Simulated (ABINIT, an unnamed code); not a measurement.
# CsCdF3 (Pm-3m): bands and cutoff in G0W0 with ABINIT

Wanted: a converged G0W0 gap of CsCdF3 (Pm-3m), or an estimate of the limit.

Calculated with ABINIT 10.8.3; LDA and many-body steps on it, plane waves.

### 1. The starting structure

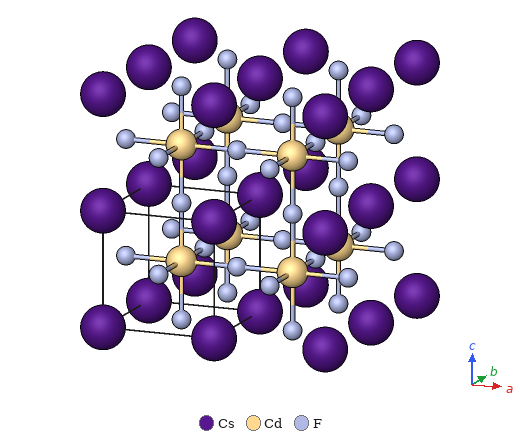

The starting structure, seen slightly off an axis (caesium purple, cadmium orange, fluorine light blue). 2×2×2 cells are drawn. Some periodic images of atoms are drawn too.

The cell and positions are those that the Materials Project relaxed with its own functionals (PBE, PBE+U or r2SCAN), kept fixed. Spin-orbit coupling is left out unless a step names it.

### 2. Empty states on the mesh, 2×2×2 mesh, 187 bands

This step: ABINIT 10.8.3; DFT, LDA, plane waves, norm-conserving pseudopotentials.

The sums over transitions need many empty states on a uniform mesh; this step solves for them.

File run.abi:

```
acell 3*1.0 Angstrom
rprim 
  4.486810680000 0.000000000000 0.000000000000
  0.000000000000 4.486810680000 0.000000000000
  0.000000000000 0.000000000000 4.486810680000
ntypat 3
znucl 55 48 9
natom 5
typat 1 2 3 3 3
xred 
  0.000000000000 0.000000000000 0.000000000000
  0.500000000000 0.500000000000 0.500000000000
  0.000000000000 0.500000000000 0.500000000000
  0.500000000000 0.000000000000 0.500000000000
  0.500000000000 0.500000000000 0.000000000000
pp_dirpath "pseudos"
pseudos "Cs.upf, Cd.upf, F.upf"
ecut 47
ngkpt 2 2 2
nshiftk 1
shiftk 0 0 0
kptopt 1
chksymbreak 0
iscf -2
irdden 1
istwfk *1
nband 187
nbdbuf 16
tolwfr 1e-09
nstep 60
prtvol 0
indata_prefix "in"
outdata_prefix "out"
tmpdata_prefix "tmp"
```

Started as:

```
OMP_NUM_THREADS=1 mpirun -n 4 abinit run.abi > log
```

Numbers of over 12 decimals in the logs are rounded to 6 here.

What it wrote:

```text
.Version 10.8.3 of ABINIT. v10.8.2 released Aug 2026.

 Symmetries : space group Pm -3 m (#221); Bravais cP (primitive cubic)
[... echo of the input left out ...]
== DATASET  1 ==================================================================
-   mpi_nproc: 4, omp_nthreads: 1 (-1 if OMP is not activated)

--- !DatasetInfo
iteration_state: {dtset: 1, }
dimensions: {natom: 5, nkpt: 4, mband: 187, nsppol: 1, nspinor: 1, nspden: 1, mpw: 9448, }
cutoff_energies: {ecut:  47.0, pawecutdg:  -1.0, }
[...]
2.74859    2.76298    2.76298    2.76298    2.78041    2.78041    2.78041    2.80093
   2.80093    2.80093    2.80723    2.80723    2.80723    2.82199    2.82199    2.86789
   2.92148    2.92189    2.93488
 prteigrs : prtvol=0 or 1, do not print more k-points.

== END DATASET(S) ==============================================================
================================================================================

 -outvars: echo values of variables after computation  --------
            nband         187
             nkpt           4
          spgroup         221
 [... the other variables as echoed above ...]

 Calculation completed.
```

The job ended after 91 s (4 MPI ranks of Arm Neoverse V2, shared host; peak memory 0.5 GiB).

This step gave:

```
gap                                                           : 3.083 eV
k of the valence top                                          : 0.5, 0.5, 0.5
k of the conduction bottom                                    : 0, 0, 0
least direct gap                                              : 4.172 eV
k points computed                                             : 4
lowest point of the top converged band, above the valence top : 73.0601 eV
```

On this mesh the gap is 3.083 eV.

The density comes from a self-consistent run that is not shown.

### 3. Screening, 2×2×2 mesh, 43 bands, screening to 62.6 eV

The RPA dielectric matrix is built and inverted for each q.

This step: RPA screening on LDA, plane waves, norm-conserving pseudopotentials.

Changes to run.abi since step 2:

```diff
@@ -23,10 +23,11 @@
 chksymbreak 0
-iscf -2
-irdden 1
 istwfk *1
-nband 187
-nbdbuf 16
-tolwfr 1e-09
-nstep 60
-prtvol 0
+occopt 1
+irdwfk 1
+optdriver 3
+nband 43
+ecuteps 2.3
+inclvkb 2
+awtr 1
+symchi 1
 indata_prefix "in"
```

What it wrote:

```text
.Version 10.8.3 of ABINIT. v10.8.2 released Aug 2026.

 Symmetries : space group Pm -3 m (#221); Bravais cP (primitive cubic)
[... echo of the input left out ...]
== DATASET  1 ==================================================================
-   mpi_nproc: 4, omp_nthreads: 1 (-1 if OMP is not activated)

--- !DatasetInfo
iteration_state: {dtset: 1, }
dimensions: {natom: 5, nkpt: 4, mband: 43, nsppol: 1, nspinor: 1, nspden: 1, mpw: 9448, }
cutoff_energies: {ecut:  47.0, pawecutdg:  -1.0, }
electrons: {nelect:   5.00000000E+01, charge:   0.00000000E+00, occopt:   1.00000000E+00, tsmear:   1.00000000E-02, }

 SCREENING: Calculation of the susceptibility and dielectric matrices

 Based on a program developped by R.W. Godby, V. Olevano, G. Onida, and L. Reining.
 Incorporated in ABINIT by V. Olevano, G.-M. Rignanese, and M. Torrent.
.Using double precision arithmetic ; gwpc =  8

[... cell and pseudopotentials left out ...]
--------------------------------------------------------------------------------

 ==== K-mesh for the wavefunctions ====
 Number of points in the irreducible wedge :     4
[... list of points left out ...]
 Together with 48 symmetry operations and time-reversal symmetry
 yields     8 points in the full Brillouin Zone.

 ==== Q-mesh for the screening function ====
 Number of points in the irreducible wedge :     4
[... list of points left out ...]
 Together with 48 symmetry operations and time-reversal symmetry
 yields     8 points in the full Brillouin Zone.

 setmesh: FFT mesh size selected  =    32x   32x   32
          total number of points  =        32768

 vcoul_init : cutoff-mode = AUXILIARY_FUNCTION
 q-points for optical limit:   1
     1)      0.000010    0.000020    0.000030

- screening: taking advantage of time-reversal symmetry
- Maximum band index for partially occupied states nbvw = 25
- Remaining bands to be divided among processors   nbcw = 18
- Number of bands treated by each node ~4

 Number of electrons calculated from density =   50.0000; Expected =   50.0000
 average of density, n =  0.082028
 r_s =    1.4277
 omega_plasma =   27.6271 [eV]

 calculating chi0 at frequencies [eV] :
  1    0.000000E+00    0.000000E+00
  2    0.000000E+00    2.762712E+01

--------------------------------------------------------------------------------
  q-point number  1        q = ( 0.000000, 0.000000, 0.000000) [r.l.u.]
--------------------------------------------------------------------------------
[... chi0 elements left out ...]
 For q-point:  0.000010 0.000020 0.000030
  dielectric constant =   2.5330
  dielectric constant without local fields =   2.7087

  Average fulfillment of the sum rule on Im[epsilon] for q-point    1 :     13.73  [%]
[... wings left out ...]
  q-point number  2        q = ( 0.500000, 0.000000, 0.000000) [r.l.u.]
--------------------------------------------------------------------------------
[... chi0 elements left out ...]
  Average fulfillment of the sum rule on Im[epsilon] for q-point    2 :     20.50  [%]

 [... 2 further q-points ...]
```

Run time: 7.4 s. Hardware: 4 MPI ranks; peak memory 1 GiB.

Numbers from this step:

```yaml
eps_infinity_with_local_fields_on_this_mesh_along_the_program_s_q_direction: 2.533
the_same_without_local_fields: 2.709
plasma_frequency: 27.63 eV
plane_waves_in_the_screening_matrix: 93
```

Local fields lower ε∞ by 6 %. On a Γ-centred mesh this coarse the value itself is usually too large, while a short band sum pulls it down.

### 4. 43 bands, 62.6 eV

The self-energy is evaluated for the states that the input lists, and the levels follow from it, in one-shot runs by the linearised quasiparticle equation.

This step: G0W0 on LDA, plane waves, norm-conserving pseudopotentials.

Changes to run.abi since step 3:

```diff
@@ -26,8 +26,17 @@
 irdwfk 1
-optdriver 3
+optdriver 4
 nband 43
+gwcalctyp 0
+ecutsigx 47
+symsigma 1
+nkptgw 2
+kptgw 
+  0.5000000000 0.5000000000 0.5000000000
+  0.0000000000 0.0000000000 0.0000000000
+bdgw 
+  24 28
+  23 28
 ecuteps 2.3
-inclvkb 2
-awtr 1
-symchi 1
+irdscr 1
+ppmodel 1
 indata_prefix "in"
```

What it wrote:

```text
.Version 10.8.3 of ABINIT. v10.8.2 released Aug 2026.

 Symmetries : space group Pm -3 m (#221); Bravais cP (primitive cubic)
[... echo of the input left out ...]
== DATASET  1 ==================================================================
-   mpi_nproc: 4, omp_nthreads: 1 (-1 if OMP is not activated)

--- !DatasetInfo
iteration_state: {dtset: 1, }
dimensions: {natom: 5, nkpt: 4, mband: 43, nsppol: 1, nspinor: 1, nspden: 1, mpw: 9448, }
cutoff_energies: {ecut:  47.0, pawecutdg:  -1.0, }
electrons: {nelect:   5.00000000E+01, charge:   0.00000000E+00, occopt:   1.00000000E+00, tsmear:   1.00000000E-02, }

 SIGMA: Calculation of the GW corrections

 Based on a program developped by R.W. Godby, V. Olevano, G. Onida, and L. Reining.
 Incorporated in ABINIT by V. Olevano, G.-M. Rignanese, and M. Torrent.
.Using double precision arithmetic ; gwpc =  8

[... cell and pseudopotentials left out ...]
--------------------------------------------------------------------------------

 ==== K-mesh for the wavefunctions ====
 Number of points in the irreducible wedge :     4
[... list of points left out ...]
 Together with 48 symmetry operations and time-reversal symmetry
 yields     8 points in the full Brillouin Zone.

 ==== Q-mesh for screening function ====
 Number of points in the irreducible wedge :     4
[... list of points left out ...]
 Together with 48 symmetry operations and time-reversal symmetry
 yields     8 points in the full Brillouin Zone.

 vcoul_init : cutoff-mode = AUXILIARY_FUNCTION
 q-points for optical limit:   1
     1)      0.000010    0.000020    0.000030
 setmesh: FFT mesh size selected  =    54x   54x   54
          total number of points  =       157464

 Number of electrons calculated from density =   50.0000; Expected =   50.0000
 average of density, n =  0.082028
 r_s =    1.4277
 omega_plasma =   27.6271 [eV]

 === KS Band Gaps ===
  >>>> For spin  1
   Minimum direct gap =   4.1725 [eV], located at k-point      :   0.0000  0.0000  0.0000
   Fundamental gap    =   3.0826 [eV], Top of valence bands at :   0.5000  0.5000  0.5000
                                       Bottom of conduction at :   0.0000  0.0000  0.0000
 SIGMA fundamental parameters:
 PLASMON POLE MODEL  1
 number of plane-waves for SigmaX                 9435
 number of plane-waves for SigmaC and W             93
 number of plane-waves for wavefunctions          9435
 number of bands                                    43
 number of independent spin polarizations            1
 number of spinorial components                      1
 number of k-points in IBZ                           4
 number of q-points in IBZ                           4
 number of symmetry operations                      48
 number of k-points in BZ                            8
 number of q-points in BZ                            8
 number of frequencies for dSigma/dE                 9
 frequency step for dSigma/dE [eV]                0.25
 number of omega for Sigma on real axis              0
 max omega for Sigma on real axis  [eV]           0.00
 zcut for avoiding poles [eV]                     0.10

 EPSILON^-1 parameters (SCR file):
 dimension of the eps^-1 matrix on file             93
 dimension of the eps^-1 matrix used                93
 number of plane-waves for wavefunctions          9435
 number of bands                                    43
 number of q-points in IBZ                           4
 number of frequencies                               2
 number of real frequencies                          1
 number of imag frequencies                          1

 matrix elements of self-energy operator (all in [eV])

 Perturbative Calculation

--- !SelfEnergy_ee
iteration_state: {dtset: 1, }
kpoint     : [   0.500,    0.500,    0.500, ]
spin       : 1
KS_gap     :    7.032
QP_gap     :   11.239
Delta_QP_KS:    4.207
data: !SigmaeeData |
     Band     E0 <VxcDFT>   SigX SigC(E0)      Z dSigC/dE  Sig(E)    E-E0       E
       24   1.776 -25.210 -31.721   4.382   0.801  -0.248 -26.915  -1.705   0.070
       25   1.776 -25.210 -31.721   4.382   0.801  -0.248 -26.915  -1.705   0.070
       26   8.808 -10.170  -5.012  -2.304   0.877  -0.141  -7.668   2.502  11.310
       27   8.808 -10.170  -5.012  -2.304   0.877  -0.141  -7.668   2.502  11.310
       28   8.808 -10.170  -5.012  -2.304   0.877  -0.141  -7.668   2.502  11.310

--- !SelfEnergy_ee
iteration_state: {dtset: 1, }
kpoint     : [   0.000,    0.000,    0.000, ]
spin       : 1
KS_gap     :    4.172
QP_gap     :    8.552
Delta_QP_KS:    4.379
data: !SigmaeeData |
     Band     E0 <VxcDFT>   SigX SigC(E0)      Z dSigC/dE  Sig(E)    E-E0       E
       23   0.686 -21.440 -28.669   5.097   0.776  -0.289 -23.094  -1.654  -0.968
       24   0.686 -21.440 -28.669   5.097   0.776  -0.289 -23.094  -1.654  -0.968
       25   0.686 -21.440 -28.669   5.097   0.776  -0.289 -23.094  -1.654  -0.968
       26   4.858 -12.789  -7.394  -2.265   0.871  -0.149 -10.064   2.725   7.584
       27   9.186  -8.532  -3.718  -2.240   0.879  -0.137  -6.268   2.264  11.449
       28   9.186  -8.532  -3.718  -2.240   0.879  -0.137  -6.268   2.264  11.449

== END DATASET(S) ==============================================================
================================================================================

 -outvars: echo values of variables after computation  --------
           etotal      0.0000000000E+00
            nband          43
             nkpt           4
          spgroup         221
 [... the other variables as echoed above ...]

 Calculation completed.
```

It took 4.2 s on 4 MPI ranks; peak memory 0.87 GiB.

Numbers from this step:

```
G0W0 gap on the points computed              : 7.514 eV
starting gap on the mesh                     : 3.083 eV
k of the valence top                         : 0.5, 0.5, 0.5
k of the conduction bottom                   : 0, 0, 0
Z at the valence top                         : 0.801
Z at the conduction bottom                   : 0.871
least direct G0W0 gap on the computed points : 8.552 eV
```

The gap on the mesh goes from 3.08 eV to 7.51 eV, a correction of +4.43 eV.

### 5. Screening, 2×2×2 mesh, 84 bands, screening to 114.3 eV

This step: RPA screening on LDA, plane waves, norm-conserving pseudopotentials.

Changes to run.abi since step 4:

```diff
@@ -26,17 +26,8 @@
 irdwfk 1
-optdriver 4
-nband 43
-gwcalctyp 0
-ecutsigx 47
-symsigma 1
-nkptgw 2
-kptgw 
-  0.5000000000 0.5000000000 0.5000000000
-  0.0000000000 0.0000000000 0.0000000000
-bdgw 
-  24 28
-  23 28
-ecuteps 2.3
-irdscr 1
-ppmodel 1
+optdriver 3
+nband 84
+ecuteps 4.2
+inclvkb 2
+awtr 1
+symchi 1
 indata_prefix "in"
```

What it wrote:

```text
.Version 10.8.3 of ABINIT. v10.8.2 released Aug 2026.

 Symmetries : space group Pm -3 m (#221); Bravais cP (primitive cubic)
[... echo of the input left out ...]
== DATASET  1 ==================================================================
-   mpi_nproc: 4, omp_nthreads: 1 (-1 if OMP is not activated)

--- !DatasetInfo
iteration_state: {dtset: 1, }
dimensions: {natom: 5, nkpt: 4, mband: 84, nsppol: 1, nspinor: 1, nspden: 1, mpw: 9448, }
cutoff_energies: {ecut:  47.0, pawecutdg:  -1.0, }
electrons: {nelect:   5.00000000E+01, charge:   0.00000000E+00, occopt:   1.00000000E+00, tsmear:   1.00000000E-02, }

 SCREENING: Calculation of the susceptibility and dielectric matrices

 Based on a program developped by R.W. Godby, V. Olevano, G. Onida, and L. Reining.
 Incorporated in ABINIT by V. Olevano, G.-M. Rignanese, and M. Torrent.
.Using double precision arithmetic ; gwpc =  8

[... cell and pseudopotentials left out ...]
--------------------------------------------------------------------------------

 ==== K-mesh for the wavefunctions ====
 Number of points in the irreducible wedge :     4
[... list of points left out ...]
 Together with 48 symmetry operations and time-reversal symmetry
 yields     8 points in the full Brillouin Zone.

 ==== Q-mesh for the screening function ====
 Number of points in the irreducible wedge :     4
[... list of points left out ...]
 Together with 48 symmetry operations and time-reversal symmetry
 yields     8 points in the full Brillouin Zone.

 setmesh: FFT mesh size selected  =    36x   36x   36
          total number of points  =        46656

 vcoul_init : cutoff-mode = AUXILIARY_FUNCTION
 q-points for optical limit:   1
     1)      0.000010    0.000020    0.000030

- screening: taking advantage of time-reversal symmetry
- Maximum band index for partially occupied states nbvw = 25
- Remaining bands to be divided among processors   nbcw = 59
- Number of bands treated by each node ~14

 Number of electrons calculated from density =   50.0000; Expected =   50.0000
 average of density, n =  0.082028
 r_s =    1.4277
 omega_plasma =   27.6271 [eV]

 calculating chi0 at frequencies [eV] :
  1    0.000000E+00    0.000000E+00
  2    0.000000E+00    2.762712E+01

--------------------------------------------------------------------------------
  q-point number  1        q = ( 0.000000, 0.000000, 0.000000) [r.l.u.]
--------------------------------------------------------------------------------
[... chi0 elements left out ...]
 For q-point:  0.000010 0.000020 0.000030
  dielectric constant =   2.7037
  dielectric constant without local fields =   2.9252

  Average fulfillment of the sum rule on Im[epsilon] for q-point    1 :     33.88  [%]
[... wings left out ...]
  q-point number  2        q = ( 0.500000, 0.000000, 0.000000) [r.l.u.]
--------------------------------------------------------------------------------
[... chi0 elements left out ...]
  Average fulfillment of the sum rule on Im[epsilon] for q-point    2 :     41.90  [%]

 [... 2 further q-points ...]
```

Elapsed: 18 s, on 4 MPI ranks; peak memory 1.3 GiB; 71 s of CPU time.

This step gave:

```yaml
eps_infinity_with_local_fields_on_this_mesh_along_the_program_s_q_direction: 2.704
the_same_without_local_fields: 2.925
plasma_frequency: 27.63 eV
plane_waves_in_the_screening_matrix: 251
```

(Part 1 of 2 ends here.)

[Paths, hosts, dates, memory and timing lines, banners, echoed tables and standing remarks are left out of the program output.]

[Logs are printed without paths, hosts, clocks, repeated set-up lines and the standing remarks that a program may print on its own settings, such as how far it seeks lower states.]

[Runs of the session that timed out or met a known fault of the program may be left out.]

[Hosts, paths, dates, database ids (printed as entryN), source tags and the programs' standing remarks are cut or masked in the printed files.]

[G0W0 gaps are taken among the corrected bands and points alone; a level outside them can change the order at an edge.]

[Where the unnamed code stands beside ABINIT at settings called matched, ABINIT's density can come from a denser mesh and the files from another edition; pairs whose starting gaps differed by over 0.03 eV were left out, so agreement reads better than it is.]
